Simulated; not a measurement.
**CdTe (F-43m): least direct gap against volume**

The cell of CdTe (F-43m) is scaled evenly and the response computed anew at each volume, on one mesh.

Symmetry: F-43m, No. 216, cubic system. The conventional cell has a = 6.410 Å, b = 6.410 Å, c = 6.410 Å, α = 90.00°, β = 90.00°, γ = 90.00°. Around Te on site c lie 4 Cd at 2.78 Å. Cd on site a is surrounded by 4 Te at 2.78 Å.

Method: PBE, independent particles, k-mesh 6×6×6 with interpolation inside its cells, Gaussian parameter 0.1 eV.

Launch of the response step: `dft run input.yaml --threads 4 --pin off --max-ram 8192MiB --backend cpu --events-out ev --progress --plain --runs-dir out`. The series took 45 s in all, on 4 threads of Arm Neoverse V2, on a shared host.

| V/V₀ | V (Å³, primitive cell) | least direct gap (eV) |
| --- | --- | --- |
| 0.94 | 61.89 | 1.064 |
| 0.96 | 63.21 | 0.999 |
| 0.98 | 64.53 | 0.935 |
| 1.00 | 65.84 | 0.873 |
| 1.02 | 67.16 | 0.812 |
| 1.04 | 68.48 | 0.753 |
| 1.06 | 69.79 | ? |

For small changes the quantity should be close to linear in ln V.

Working, on the rows shown:

| x = ln(V/V₀) | y = least direct gap |
| --- | --- |
| -0.0618754 | 1.064 |
| -0.040822 | 0.999 |
| -0.0202027 | 0.935 |
| 0 | 0.873 |
| 0.0198026 | 0.812 |
| 0.0392207 | 0.753 |

Means: x̄ = -0.010646, ȳ = 0.906. Σ(x − x̄)(y − ȳ) = -0.02202, Σ(x − x̄)² = 0.007154. Slope = -0.02202 / 0.007154 = -3.078; intercept = ȳ − slope · x̄ = 0.87323. The line misses the rows shown by at most 0.00051 eV.

Q: Predict the last column of the withheld row from the fit.

A: At x = 0.058269 the line gives y = 0.69386 eV. The run gave 0.696 eV, so the extrapolation is off by 0.0021 eV, 0.6 % of the range in the table.

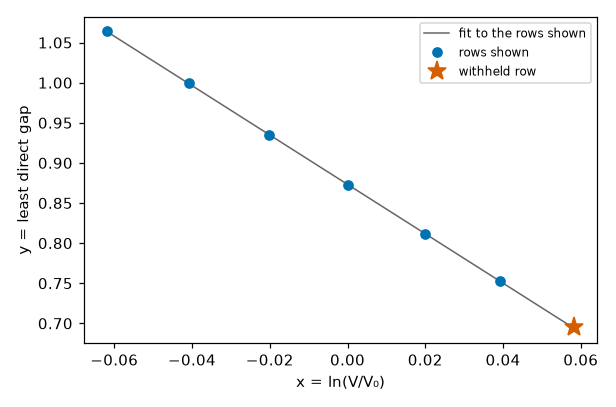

Between the rows on either side of x = 0 the slope is (0.812 − 0.935) / (0.019803 − (-0.020203)) = -3.075. That is a volume deformation potential of -3.1 eV: the least direct gap on this mesh widens by 31 meV for each per cent of compression. The cell comes from an older database entry, whose edges can be off by a per cent or so. PBE gaps are as a rule too small. Spin-orbit coupling is left out.
